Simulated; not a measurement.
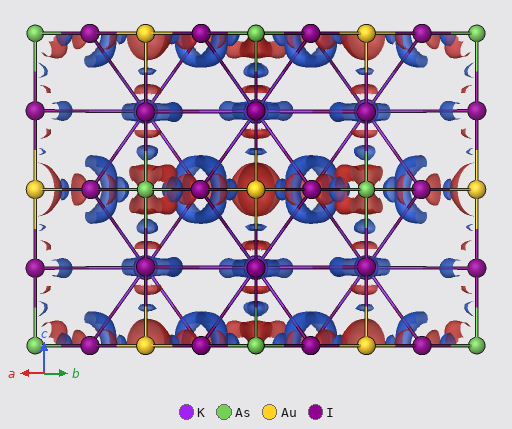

K2AsAuI6. Bonding charge density, ρ(crystal) − Σ ρ(neutral atoms): blue surfaces at +0.02 and red ones at −0.02 e/Å³, in the conventional cell seen along [110] (the regions close to the nuclei are left out). Cores are masked to 1.0 Å (K), 0.8 Å (As), 0.9 Å (Au) and 0.9 Å (I).

Space group Fm-3m. The cell comes from a database of computed structures, not from a measurement.

Level of theory: DFT PBEsol, scalar-relativistic, plane waves, PAW.

In a PAW calculation such maps are meaningful between the atoms, not at the nuclei.

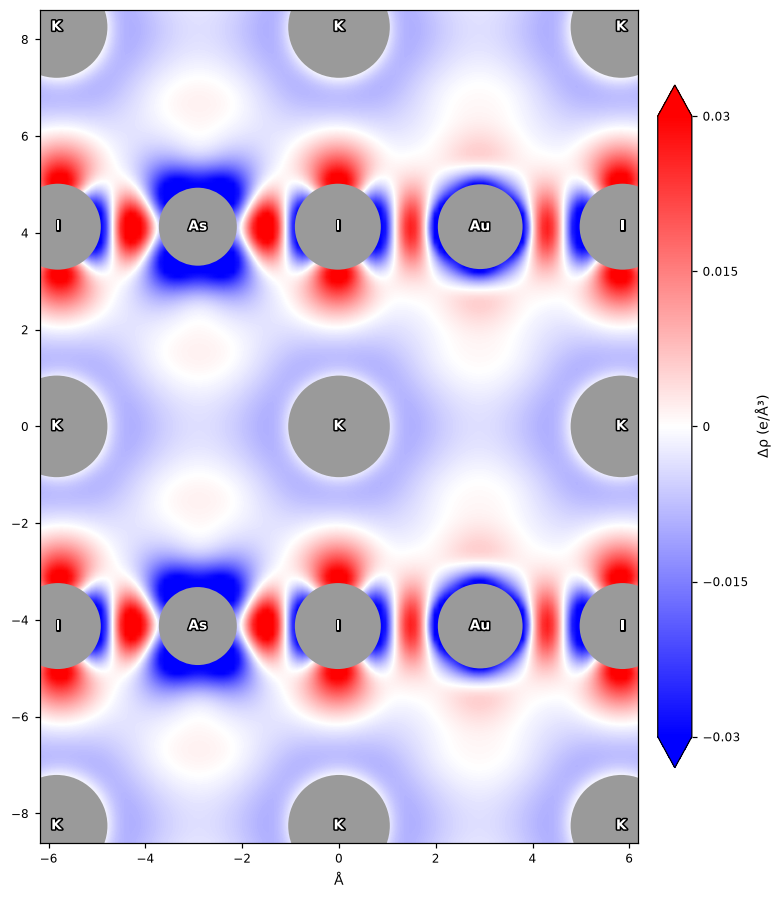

Second picture: a map on the (101) plane of the conventional cell, with grey discs over the atomic cores.

**Describe the bonding charge.**

As–I (2.89 Å): Δρ is +0.04 e/Å³ at the midpoint.
- Au–I (2.94 Å): Δρ is +0.03 e/Å³ at the midpoint.
- Over the whole cell, outside the masked cores, the largest gain, 0.04 e/Å³, lies 1.3 Å from an arsenic nucleus and 1.6 Å from an iodine one, and the largest loss lies at the edge of the masked core of Au.
- In all about 0.14 e an atom is rearranged against the free atoms.
- Bader charges: K +0.89, As +0.44, Au +0.01 and I −0.37 e.

Run time: the run behind this (10 atoms in its input) took 55 s of wall time on 2 threads of Arm Neoverse N1, with a peak memory of 0.92 GiB. The command was `dft run input.yaml --threads 2 --pin off --max-ram 4096MiB --backend cpu --events-out ev --progress --plain --runs-dir out`. The host was shared, and the program was a development build.
